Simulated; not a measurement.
Field-gradient calculation, with input and output: Ge

The run: field-gradient calculation of Ge (Fd-3m, 2 atoms in the cell). Method and program: DFT, PBE, plane waves, PAW, no spin polarisation.

Figures and captions count atoms from 1; the log counts them from 0 in places.

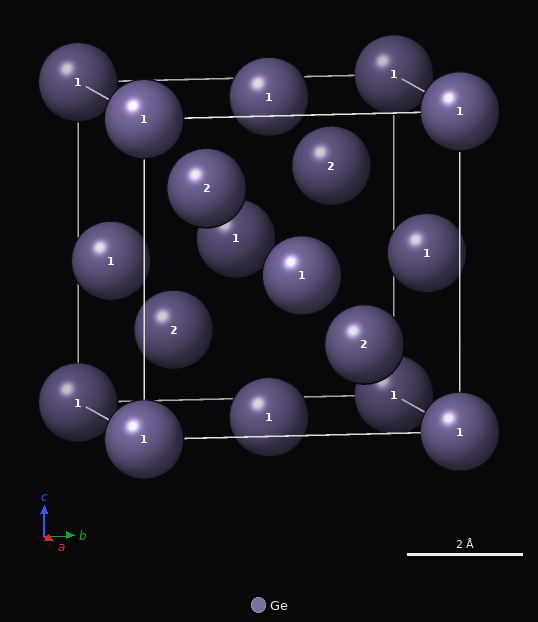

Fig. 1: The structure (spheres-only view of the cell 4 times as large as that of the calculation, set on its symmetry axes, seen slightly off an axis; atoms are numbered from 1 in the order of the input).

Input file
```yaml
crystal:
  lattice:
    - [0.0, 2.82891, 2.82891]
    - [2.82891, 0.0, 2.82891]
    - [2.82891, 2.82891, 0.0]
  atoms:
    - { symbol: Ge, position: [0.0, 0.0, 0.0] }
    - { symbol: Ge, position: [0.25, 0.25, 0.25] }
kpoints:
  mp_grid: { grid: [9, 9, 9] }
scf:
  occupations: { method: fermi_dirac, width: 0.05 }
hamiltonian:
  xc: pbe
  pseudopotentials: { kind: paw, frozen_core: stored }
output:
  forces: true
  stress: true
  populations: true
  efg: { quadrupole_moments_barn: { Ge: -0.196 } }
basis:
  ecutrho_ratio: 9
```

Hardware: 1 thread of AMD EPYC (Zen 5), 64 GiB of memory available, shared host.

Launched with:
```bash
dft run input.yaml --threads 1 --pin off --max-ram 3072MiB --backend cpu --events-out ev --progress --plain --runs-dir out
```

What the program printed
```
Engine: dft, x86_64-unknown-linux-gnu
Pseudopotentials: kind: paw
Pseudopotential: Ge, paw, valence charge 14, recommended cutoff 420 eV (normal), Ge.paw
Functional definition: PBE
  parameter kappa = 0.804
  parameter beta = 0.06672455060314922
  exchange = pbe_x(kappa = kappa, mu = beta*pi^2/3)
  correlation = pbe_c(beta = beta)
Crystal: 2 atoms, lattice volume = 45.278 Å³
Basis set: ecut = 420 eV, 893 PW (Γ), exchange–correlation on 90×90×90 points (8 copies of the dense FFT grid, shifted against one another)
Bands: 18, of which v1, the nominal top of the filled ones, is band 14 counted from 1 (13 counted from 0)
Symmetry: 48 space group operations
Space group: Fd-3m (ITA 227), of the structure as read, at distance tolerance 3.6e-5 Å
k-points: 35 of 729
Non-local potential: Ge, projectors of the file, l = 0: 2, l = 1: 2, l = 2: 3, l = 3: 1
PAW form: soft (Blöchl's): semilocal exchange-correlation on the pseudo side does not see the compensation charge
PAW one-centre angular grid: Ge, 590 points (default); XC on 64 Gauss nodes
Initial density: superposition of atomic densities (neutral atoms: chi_scale 0, normalization atom), corrected by the library's trained network
Initial wavefunctions: pseudopotential atomic-orbital guess
Functional: x = pbe(κ = 0.804, μ = 0.2195149727645171), c = pbe(β = 0.06672455060314922)
SCF iter   1: F=—  HF=-8589.935651 eV  |F-HF|=—  |Δ(HF+E_count)|=         —  Δρ=1.23e-3  dr2=7.00e-4  ethr=1.77e-3  ⟨swp⟩=6.0  Hψ=3011  notcnv=0
preconditioner: auto → none  [insulator: Δε(μ)=0.175 eV  Ē_g=23.451 eV  σ=0.050 eV  W_gap=0.53  n_scr=14 (ndim 8)  ℏωp=29.2 eV  f_vac=0.075  D(μ)=0.07/eV (n_scr^D=0)  ε∞_Penn≈2.6]
SCF iter   2: F=—  HF=-8589.935158 eV  |F-HF|=—  |Δ(HF+E_count)|=   4.94e-4  Δρ=8.69e-4  dr2=2.15e-4  ethr=2.50e-6  ⟨swp⟩=2.0  Hψ=1326  notcnv=0
SCF iter   3: F=—  HF=-8589.935136 eV  |F-HF|=—  |Δ(HF+E_count)|=   2.19e-5  Δρ=3.08e-4  dr2=2.91e-5  ethr=7.66e-7  ⟨swp⟩=2.0  Hψ=1121  notcnv=0
SCF iter   4: F=—  HF=-8589.935169 eV  |F-HF|=—  |Δ(HF+E_count)|=   3.38e-5  Δρ=1.30e-4  dr2=7.30e-6  ethr=1.04e-7  ⟨swp⟩=2.0  Hψ=752  notcnv=0
SCF iter   5: F=—  HF=-8589.935176 eV  |F-HF|=—  |Δ(HF+E_count)|=   6.72e-6  Δρ=4.96e-5  dr2=7.66e-7  ethr=2.61e-8  ⟨swp⟩=2.0  Hψ=773  notcnv=0
SCF iter   6: F=-8589.935176 eV  HF=-8589.935176 eV  |F-HF|=6.27e-8  |Δ(HF+E_count)|=   2.11e-7  Δρ=1.16e-5  dr2=3.10e-8  ethr=3.57e-10  ⟨swp⟩=2.4  Hψ=2412  notcnv=0
SCF 1 converged in 6 iterations: F = -8589.935176 eV  dr2 = 3.10e-8
  greatest PAW one-centre occupation: 0.998 electrons in one spin orbital (limit 2), on the Ge atom at site 1 (counted from 0), in its partial waves of l = 2
```

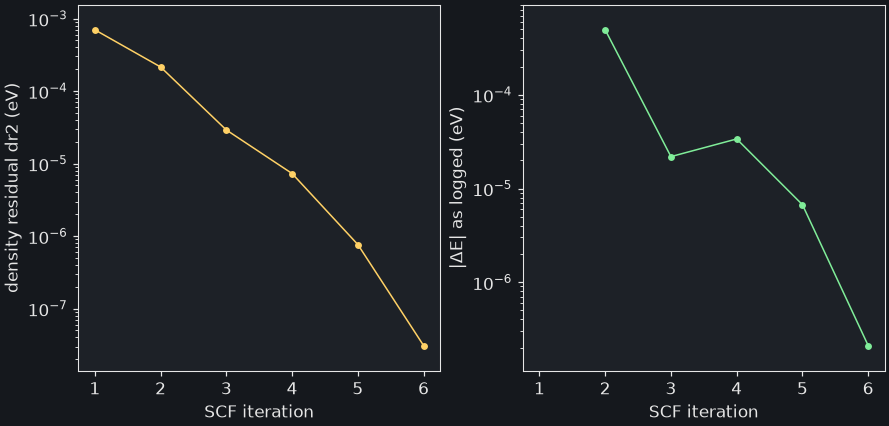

Fig. 2: Convergence of the self-consistent field: density residual dr2 and size of the energy change against the SCF iteration. The residual falls at every step.

```
SCF converged after 6 iterations
Free energy (F): -8589.935176 eV
Harris-Foulkes:  -8589.935176 eV  (|F-HF|=6.27e-8)
Internal energy: -8589.934610 eV  (E = F + TS)
E sigma→0 (E₀):  -8589.934893 eV
Entropy (-TS):   -0.000566 eV (-0.283 meV/atom)
Fermi energy:    8.622983 eV
--- Per-component energies (eV) ---
  E_band       = -298.329218
  E_kinetic    = 223.231048
  E_local      = -4940.953182  (includes V_loc(G=0)·N_el)
  E_nonlocal   = 837.219009
  E_hartree    = 2168.831187
  E_xc         = -151.300017
  E_vxc        = -129.437160  (∫ρ·V_xc dr)
  E_paw        = -4039.827959  (= ΣΔE_a)
  E_vpaw       = -626.039898  (= ΣTr[D̂ρ^β])
  E_aug_tail   = 0.000012  (compensation charges beyond the density's cutoff)
  E_ewald      = -2687.134708
  E_smearing   = -0.000566  (= −TS)
  E_closure    = 0.000000  (closes the sum)
  Σ components = -8589.935176   (vs F -8589.935176, Δ=0.00e0)
--- Forces (eV/Å), atoms counted from 1 ---
  atom   1  Ge    -0.00000000     0.00000000     0.00000000
  atom   2  Ge    -0.00000000     0.00000000     0.00000000
  max |Σ_I F_I| component: 1.11e-16 eV/Å
--- Stress (GPa, compression-positive) ---
        3.637585       0.000000       0.000000
        0.000000       3.637585       0.000000
        0.000000       0.000000       3.637585
  P = ⅓ Tr σ = 3.6376 GPa (36.376 kbar)
--- PAW observables at the nuclei: V_zz in 10²¹ V/m², potentials from the cell's mean, atoms counted from 1 ---
  atom   1  Ge V_zz =    +0.000000   η = 0.0000   by run symmetry: forbidden   C_q = -0.0000 MHz
            electrostatic potential = -4321.578292 V   contact ρ = none
  atom   2  Ge V_zz =    +0.000000   η = 0.0000   by run symmetry: forbidden   C_q = -0.0000 MHz
            electrostatic potential = -4321.578292 V   contact ρ = none
--- Band table (eV; the first three rows and the last of 35) ---
  k-point 0: bands = ["-16.2248", "-16.2248", "-16.2248", "-16.1892", "-16.1892", "-15.9776", "-15.9776", "-15.9776", "-15.9646", "-15.9646", "-4.1964", "8.5772", "8.5772", "8.5772", "8.6068", "11.1262", "11.1262", "11.1262"]
  k-point 1: bands = ["-16.2317", "-16.2317", "-16.2228", "-16.1797", "-16.1797", "-15.9880", "-15.9880", "-15.9799", "-15.9556", "-15.9556", "-4.0458", "6.4955", "8.3014", "8.3014", "9.6142", "11.4952", "11.4952", "11.8629"]
  k-point 2: bands = ["-16.2412", "-16.2412", "-16.2177", "-16.1640", "-16.1640", "-16.0010", "-16.0010", "-15.9859", "-15.9457", "-15.9457", "-3.6050", "4.3615", "7.8088", "7.8088", "9.3466", "12.1011", "12.1011", "13.7087"]
  k-point 34: bands = ["-16.2735", "-16.2693", "-16.1494", "-16.1133", "-16.0981", "-16.0654", "-16.0644", "-16.0342", "-15.9141", "-15.9101", "-0.7760", "0.3492", "4.4667", "5.0894", "12.3902", "12.4425", "13.0143", "14.7589"]
--- Löwdin populations: 2 sites ---
  site symbol       q [e]
     0     Ge     13.9805
     1     Ge     13.9805
  spilling = 0.001392 (of n_electrons = 28.000000)
```

File populations.tsv
```
# site	symbol	l	j	q
# orbitals = lowdin
# n_electrons = 28.000000
# spilling = 0.001392
0	Ge	0_4S	-	1.323323
0	Ge	1_4P	-	2.660887
0	Ge	2_3D	-	9.996297
1	Ge	0_4S	-	1.323323
1	Ge	1_4P	-	2.660887
1	Ge	2_3D	-	9.996297
```

Summary

```csv
quantity,value
outcome,converged
space group (tolerance 0.01 Å),Fd-3m (227)
electrons treated,28
free energy,−8589.9352 eV
Fermi energy,8.623 eV
pressure,3.64 GPa
field gradient V_zz (10²¹ V/m²),zero at all sites
"largest force (length of the vector), held atoms and coordinates included",under 0.001 eV/Å
wall time,0.84 s
peak memory,0.43 GiB
```

Remarks

Settings chosen away from the usual ones: basis.ecutrho_ratio = 9.
